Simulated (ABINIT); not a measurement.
# Bands of CsCaH₃ along high-symmetry lines

CsCaH₃ in the cubic space group Pm3̄m, with a = 4.621 Å. The bands below were taken from an LDA calculation by ABINIT (a plane-wave cutoff of 844 eV). Dots are the computed points. Zero is the top of the valence band.

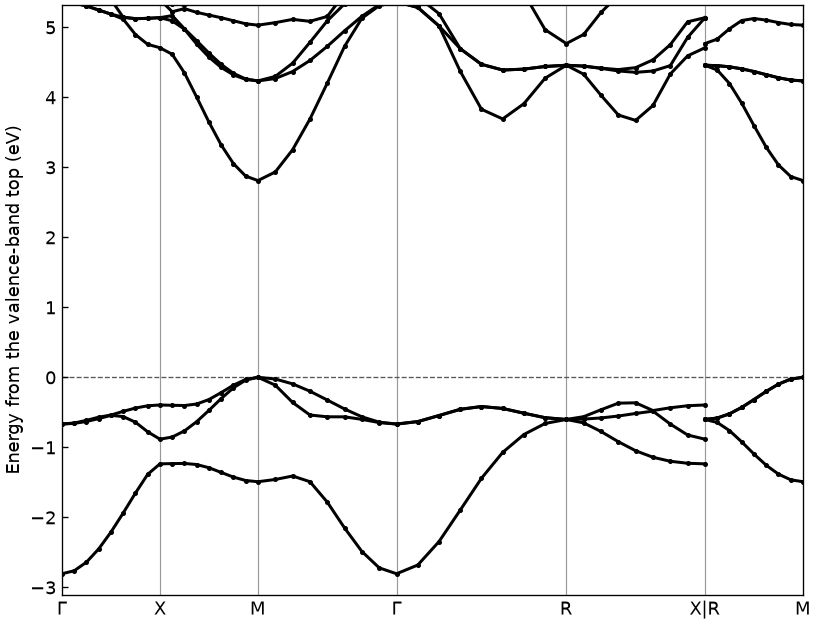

## Read from the plot

1. Where on the path is the highest filled state?
2. Where is the bottom of the conduction band?
3. Is the gap on this path direct, and how large is it?

## Answers

1. At M.
2. At M.
3. Direct, 2.81 eV.

LDA as a rule gives too small a gap, so the measured one is probably larger. Spin–orbit coupling isn't included. Whether CsCaH₃ takes this structure at room conditions isn't tested here.

Measured cost of this study's runs, whether or not they are used above (ABINIT, LDA, CsCaH3, 5 atoms, cutoff 31 Ha), all on 4 MPI ranks of Arm Neoverse V2, shared host:

| run | k-mesh | wall time |
| --- | --- | --- |
| SCF | 4×4×4 | 11 s |
| bands | – | 29 s |

Each time is that of one step. Some steps read the files of earlier runs, which need not all be listed here.
